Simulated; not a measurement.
# Ba₄As₂O: crystal structure

Ba₄As₂O, tetragonal, space group I4/mmm (No. 139); a = 5.049 Å and c = 16.874 Å. This is the relaxed structure, by LDA.

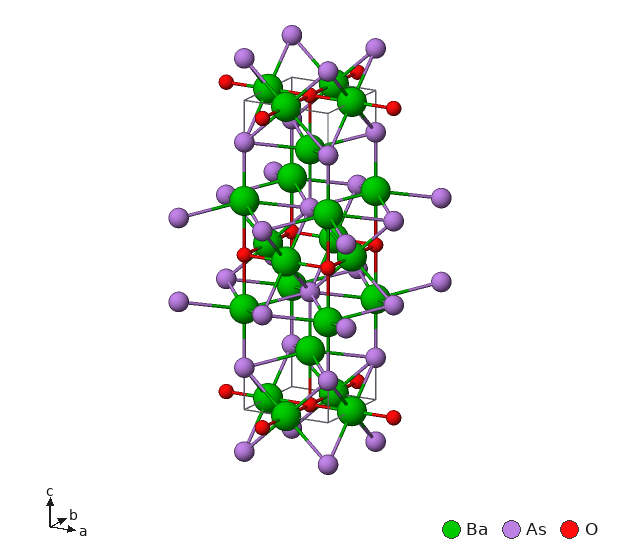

Atoms beyond the cell are drawn where they complete the neighbours of those inside.

Of the 8 Ba atoms in the cell, 4 have five As and one O neighbours, two at 2.95–3.20 Å and four at 3.63 Å. The other 4 have four As and two O neighbours, two at 2.52 Å and four at 3.41 Å, at the corners of a distorted octahedron. Each As is bound to nine Ba. Each O is bound to six Ba. The bonds link all atoms into one three-dimensional net.

The conventional cell holds 2 formula units in 430.2 Å³, which makes a density of 5.52 g/cm³. The structure is taken as given: this run doesn't tell whether it is the form that the compound takes at room conditions.

Cost of the run (cell relaxation, LDA, Ba4As2O, 7 atoms, k-mesh 7×7×7, cutoff 420 eV): 3.4 min of wall time on 1 thread of Arm Neoverse V1, shared host.
